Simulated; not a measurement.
# A sum rule for SiC

Moissanite 6O SiC (SiC), space group Cmc2₁ (No. 36), with a = 3.078 Å, b = 5.335 Å and c = 15.122 Å. The program computed the response with LDA, from independent transitions between the bands, on a mesh of 8 × 8 × 2 k-points, with Gaussian lines of 0.25 eV full width. The field points along the crystal's 5.33 Å period.

All transitions between bands add to the electrons' share of the dielectric constant, ε∞, each weighted by the inverse of its energy.

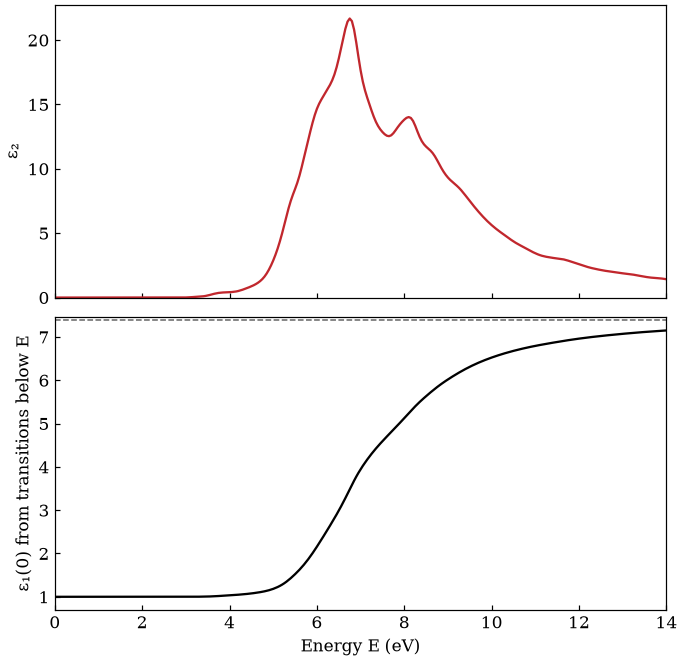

The lower curve adds up the transitions by ε₁(0) = 1 + (2/π) ∫ ε₂(E)/E dE, from zero to the energy on the axis. The dashed line marks where the run's own curve of ε₁ starts, 7.39. Half of what exceeds 1 is reached at 7.2 eV; transitions above 10 eV add 0.87. The integral ends at 7.15, so a small part comes from transitions beyond the plot. Weighted with E instead of 1/E, the same integral counts electrons: up to 14 eV it comes to 5.5 electrons for each SiC.

Local fields, left out here, as a rule lower ε∞. The attraction between electron and hole is left out; it would move strength to lower energies. Since LDA tends to underestimate gaps, a measured ε∞ is probably lower.

Run time: 1.9 min on 4 threads of Arm Neoverse V1, shared host (SCF and optical response, LDA, SiC, 12 atoms, k-mesh 8×8×2, cutoff 420 eV, dense mesh 8×8×2).
